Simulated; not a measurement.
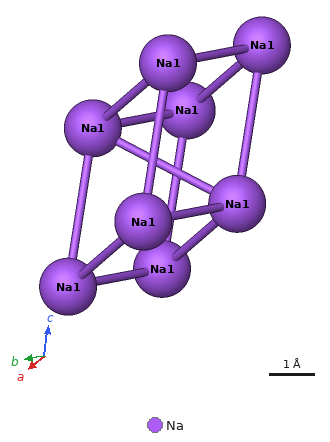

Fig. 1: The structure as given in the input (ball-and-stick view of the cell of the calculation, seen at an oblique angle; atoms are numbered from 1 in the order of the input).

## Field-gradient calculation of Na

- system: Na (R-3m, 1 atom in the cell)
- method: DFT, PBEsol, PAW with the program's default frozen-core files, scalar-relativistic, no spin polarisation

The structure derives from an entry of the Crystallography Open Database. It belongs to a series of runs on one base structure; here: equal xy, yz and zx shear strains of +1 %, PAW files. Figures and captions count atoms from 1; the log counts them from 0 in places.

Input:
```yaml
crystal:
  lattice:
    - [-2.096325, 2.1175, 2.1175]
    - [2.1175, -2.096325, 2.1175]
    - [2.1175, 2.1175, -2.096325]
  atoms:
    - { symbol: Na, position: [0.0, 0.0, 0.0] }
kpoints:
  mp_grid: { grid: [11, 11, 11] }
scf:
  occupations: { method: fermi_dirac, width: 0.03 }
hamiltonian:
  xc: pbesol
  pseudopotentials: { kind: paw }
output:
  forces: true
  stress: true
  eigenvalues: true
  efg: { contact_densities: true }
  write_density: true
  write_potential: true
  elf: true
  volumetric_format: npy
```

Run on 1 thread of Intel Xeon @ 2.90GHz (Ice Lake), 64 GiB of memory available, shared host.

Launch command:
```bash
dft run input.yaml --threads 1 --pin off --max-ram 3072MiB --backend cpu --events-out ev --progress --plain --runs-dir out
```

Log:
```
Engine: dft, x86_64-unknown-linux-gnu
Pseudopotentials: kind: paw
Pseudopotential: Na, paw, valence charge 9, recommended cutoff 420 eV (normal), Na.paw
Functional definition: PBEsol
  exchange = pbesol_x
  correlation = pbesol_c
Crystal: 1 atoms, lattice volume = 37.975 Å³
Basis set: ecut = 420 eV, 713 PW (Γ), exchange–correlation on 50×50×50 points (8 copies of the dense FFT grid, shifted against one another)
Bands: 9, of which v1, the nominal top of the filled ones, is band 5 counted from 1 (4 counted from 0)
Symmetry: 12 space group operations
Space group: R-3m (ITA 166), of the structure as read, at distance tolerance 3.4e-5 Å
k-points: 146 of 1331
Non-local potential: Na, projectors of the file, l = 0: 3, l = 1: 2, l = 2: 1
PAW form: soft (Blöchl's): semilocal exchange-correlation on the pseudo side does not see the compensation charge
PAW frozen core: Na, regenerated for the run's functional, and the local potential with it (the file was generated under x = pbe(κ = 0.804, μ = 0.2195149727645171), c = pbe(β = 0.06672455060314922))
PAW one-centre angular grid: Na, 110 points (default); XC on 64 Gauss nodes
Initial density: superposition of atomic densities (neutral atoms: chi_scale 0, normalization atom), corrected by the library's trained network
Initial wavefunctions: pseudopotential atomic-orbital guess
Functional: x = pbesol(κ = 0.804, μ = 0.12345679012345678), c = pbesol(β = 0.046)
SCF iter   1: F=—  HF=-1475.870982 eV  |F-HF|=—  |Δ(HF+E_count)|=         —  Δρ=1.60e-3  dr2=4.32e-4  ethr=1.77e-3  ⟨swp⟩=5.8  Hψ=8807  notcnv=0
preconditioner: auto → Kerker (q_TF=auto, 2.146 Å⁻¹)  [metal: Δε(μ)=0.043 eV  Ē_g=7.739 eV  σ=0.030 eV  W_gap=0.34  n_scr=12 (ndim 8)  ℏωp=6.0 eV  f_vac=0.000  D(μ)=0.41/eV (n_scr^D=0)]
SCF iter   2: F=—  HF=-1475.870479 eV  |F-HF|=—  |Δ(HF+E_count)|=   5.02e-4  Δρ=5.53e-4  dr2=7.27e-5  ethr=4.80e-6  ⟨swp⟩=2.2  Hψ=3260  notcnv=0  defer=6
SCF iter   3: F=—  HF=-1475.870473 eV  |F-HF|=—  |Δ(HF+E_count)|=   6.04e-6  Δρ=1.39e-4  dr2=9.40e-6  ethr=8.08e-7  ⟨swp⟩=2.0  Hψ=1742  notcnv=0  defer=7
SCF iter   4: F=—  HF=-1475.870477 eV  |F-HF|=—  |Δ(HF+E_count)|=   3.95e-6  Δρ=1.30e-4  dr2=2.67e-6  ethr=1.04e-7  ⟨swp⟩=2.0  Hψ=1853  notcnv=0  defer=7
iter 5 did not close the SCF: its close was put off for the readings that it lacked (scf_convergence_deferred on its scf_iter line)
SCF iter   5: F=-1475.870475 eV  HF=-1475.870475 eV  |F-HF|=3.04e-8  |Δ(HF+E_count)|=   2.68e-6  Δρ=1.76e-5  dr2=8.62e-8  ethr=2.97e-8  ⟨swp⟩=2.0  Hψ=1853  notcnv=0  defer=7
SCF iter   6: F=-1475.870475 eV  HF=-1475.870475 eV  |F-HF|=1.27e-8  |Δ(HF+E_count)|=   1.75e-8  Δρ=9.30e-6  dr2=1.52e-8  ethr=9.58e-10  ⟨swp⟩=6.3  Hψ=6397  notcnv=0
SCF 1 converged in 6 iterations: F = -1475.870475 eV  dr2 = 1.52e-8
  greatest PAW one-centre occupation: 0.999 electrons in one spin orbital (limit 2), on the Na atom at site 0 (counted from 0), in its partial waves of l = 0
```

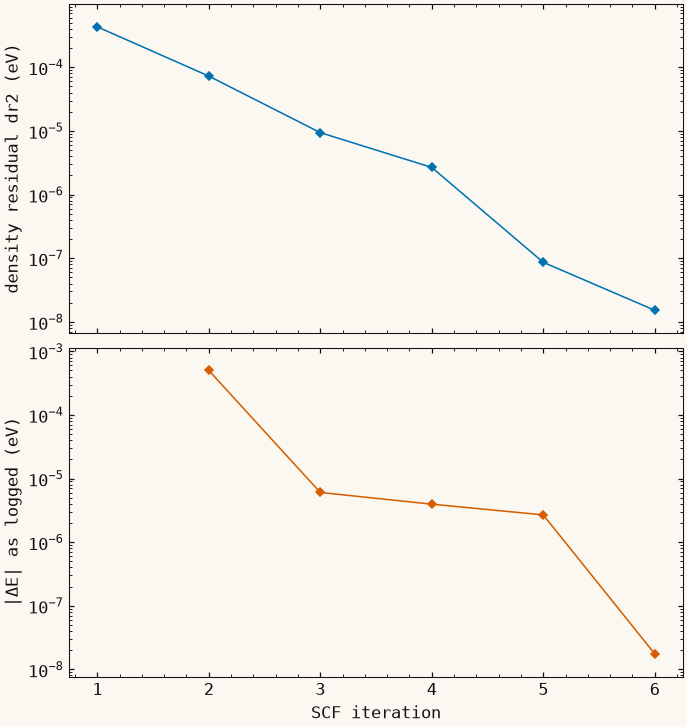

Fig. 2: Convergence of the self-consistent field: density residual dr2 and size of the energy change against the SCF iteration. The residual falls at every step.

```
SCF converged after 6 iterations
Free energy (F): -1475.870475 eV
Harris-Foulkes:  -1475.870475 eV  (|F-HF|=1.27e-8)
Internal energy: -1475.869310 eV  (E = F + TS)
E sigma→0 (E₀):  -1475.869892 eV
Entropy (-TS):   -0.001165 eV (-1.165 meV/atom)
Fermi energy:    1.628784 eV
--- Per-component energies (eV) ---
  E_band       = -241.158995
  E_kinetic    = 120.099042
  E_local      = -1449.916388  (includes V_loc(G=0)·N_el)
  E_nonlocal   = 115.841467
  E_hartree    = 530.244863
  E_xc         = -37.594937
  E_vxc        = -48.590150  (∫ρ·V_xc dr)
  E_paw        = -253.455614  (= ΣΔE_a)
  E_vpaw       = -39.081344  (= ΣTr[D̂ρ^β])
  E_aug_tail   = -0.000025  (compensation charges beyond the density's cutoff)
  E_ewald      = -501.142412
  E_core_change = 0.054694  (= ΣΔE_core)
  E_smearing   = -0.001165  (= −TS)
  E_closure    = -0.000000  (closes the sum)
  Σ components = -1475.870475   (vs F -1475.870475, Δ=0.00e0)
--- Forces (eV/Å), atoms counted from 1 ---
  atom   1  Na     0.00000000     0.00000000     0.00000000
  max |Σ_I F_I| component: 4.11e-33 eV/Å
--- Stress (GPa, compression-positive) ---
       -0.339966      -0.069366      -0.069366
       -0.069366      -0.339966      -0.069366
       -0.069366      -0.069366      -0.339966
  P = ⅓ Tr σ = -0.3400 GPa (-3.400 kbar)
--- PAW observables at the nuclei: V_zz in 10²¹ V/m², potentials from the cell's mean, atoms counted from 1 ---
  atom   1  Na V_zz =    -0.008364   η = 0.0000   by run symmetry: allowed
            electrostatic potential = -971.107924 V   contact ρ = 5878.328798 e/Å³
--- Band table (eV; the first three rows and the last of 146) ---
  k-point 0: bands = ["-51.1272", "-23.1950", "-23.1950", "-23.1948", "-1.6060", "13.1274", "13.1274", "13.2234", "14.1960"]
  k-point 1: bands = ["-51.1271", "-23.1975", "-23.1957", "-23.1950", "-1.4646", "11.3889", "12.3518", "12.6848", "13.2423"]
  k-point 2: bands = ["-51.1267", "-23.2044", "-23.1980", "-23.1950", "-1.0427", "9.0781", "11.3534", "11.9248", "12.2692"]
  k-point 145: bands = ["-51.1240", "-23.2198", "-23.2195", "-23.2165", "5.0546", "6.1561", "6.4708", "6.4917", "7.2931"]
```

File rho_z.tsv:
```
# z_ang	rho[e/angstrom^3]
# format = dft-planar-average/11
# lattice	-2.096325000	2.117500000	2.117500000
# lattice	2.117500000	-2.096325000	2.117500000
# lattice	2.117500000	2.117500000	-2.096325000
# sites	1
# site	11	0.000000000	0.000000000	0.000000000
0.000000	9.139406e-1
0.146217	8.417089e-1
0.292435	6.526205e-1
0.438652	4.189439e-1
0.584869	2.228240e-1
0.731087	1.083767e-1
0.877304	6.133635e-2
1.023521	4.369608e-2
1.169739	3.541030e-2
1.315956	3.177069e-2
1.462173	3.012313e-2
1.608391	2.947990e-2
1.754608	2.921463e-2
1.900825	2.921463e-2
2.047043	2.947990e-2
2.193260	3.012313e-2
2.339477	3.177069e-2
2.485694	3.541030e-2
2.631912	4.369608e-2
2.778129	6.133635e-2
2.924346	1.083767e-1
3.070564	2.228240e-1
3.216781	4.189439e-1
3.362998	6.526205e-1
3.509216	8.417089e-1
```

File v_z.tsv:
```
# z_ang	v_es[eV]	v_tot[eV]
# format = dft-planar-average/11
# xc	pbesol
# density_cutoff_ev	1680
# datasets	Na=:simpson_from_first_knot:soft:shift=-749619
# lattice	-2.096325000	2.117500000	2.117500000
# lattice	2.117500000	-2.096325000	2.117500000
# lattice	2.117500000	2.117500000	-2.096325000
# sites	1
# site	11	0.000000000	0.000000000	0.000000000
0.000000	-4.374580e0	-1.195899e1
0.146217	-4.027692e0	-1.155450e1
0.292435	-3.065735e0	-1.042497e1
0.438652	-1.713464e0	-8.802354e0
0.584869	-2.923253e-1	-7.027263e0
0.731087	8.990207e-1	-5.435551e0
0.877304	1.739287e0	-4.207946e0
1.023521	2.307450e0	-3.343443e0
1.169739	2.723588e0	-2.742132e0
1.315956	3.040589e0	-2.337473e0
1.462173	3.273434e0	-2.122079e0
1.608391	3.427510e0	-2.013663e0
1.754608	3.504154e0	-1.932001e0
1.900825	3.504154e0	-1.932001e0
2.047043	3.427510e0	-2.013663e0
2.193260	3.273434e0	-2.122079e0
2.339477	3.040589e0	-2.337473e0
2.485694	2.723588e0	-2.742132e0
2.631912	2.307450e0	-3.343443e0
2.778129	1.739287e0	-4.207946e0
2.924346	8.990207e-1	-5.435551e0
3.070564	-2.923253e-1	-7.027263e0
3.216781	-1.713464e0	-8.802354e0
3.362998	-3.065735e0	-1.042497e1
3.509216	-4.027692e0	-1.155450e1
```

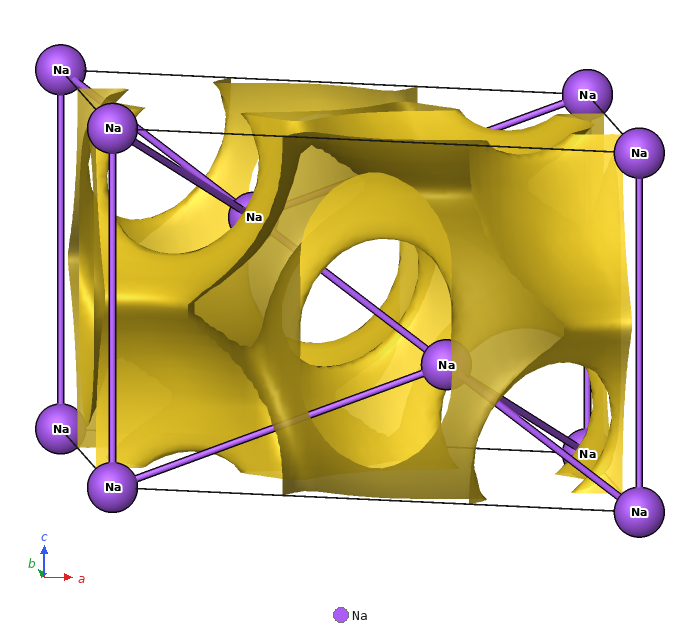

Fig. 3: Isosurface of the electron localisation function at 0.5 (yellow), seen at an oblique angle. Only the valence region is drawn (cores and ρ < 0.01 e/Å³ removed). Sticks mark near contacts. The outline is the cell set on symmetry axes. Values along the shortest contacts: Na–Na (3.66 Å): the ELF is about 0.40 at the midpoint (nearly free electrons, as in a simple metal). Na–Na (3.70 Å): the ELF is about 0.40 at the midpoint (nearly free electrons, as in a simple metal). The fields are those of the smooth PAW valence density.

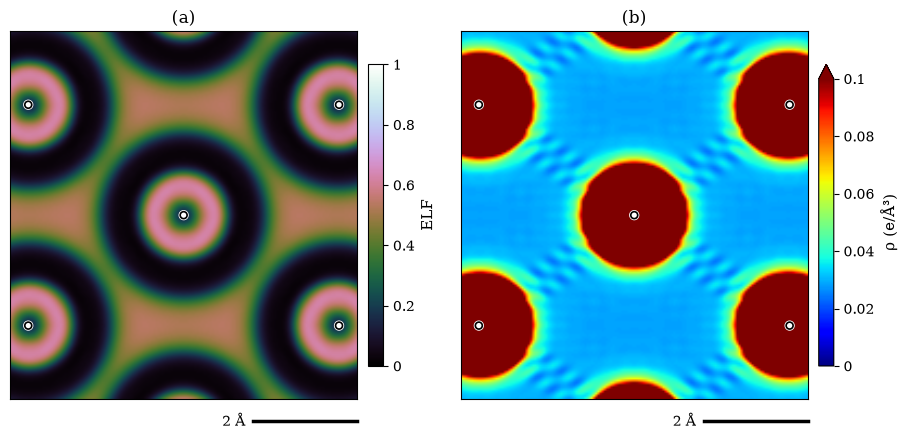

Fig. 4: (a) electron localisation function; (b) valence charge density (pseudo) on the (101) plane of the conventional cell. Circles mark the nuclei in the plane (Na). The section cuts through Na sites. Na–Na (3.66 Å): the density is about 0.03 e/Å³ at the midpoint; the ELF is about 0.40 at the midpoint, which marks metallic bonding. Away from the nuclei the density in this plane falls to 0.02 e/Å³ at its lowest. The ELF has a maximum of about 0.55 in the space between the atoms. The strong features right at Na lie inside the PAW spheres (semicore, d or f shells) and say nothing about bonding.

Key numbers:

- outcome: converged
- space group (tolerance 0.01 Å): R-3m (166)
- electrons treated: 9
- free energy: −1475.8705 eV
- Fermi energy: 1.629 eV
- pressure: −0.34 GPa
- field gradient V_zz (10²¹ V/m²): Na −0.0084
- largest force (length of the vector): under 0.001 eV/Å
- wall time: 2.9 s
- peak memory: 0.38 GiB
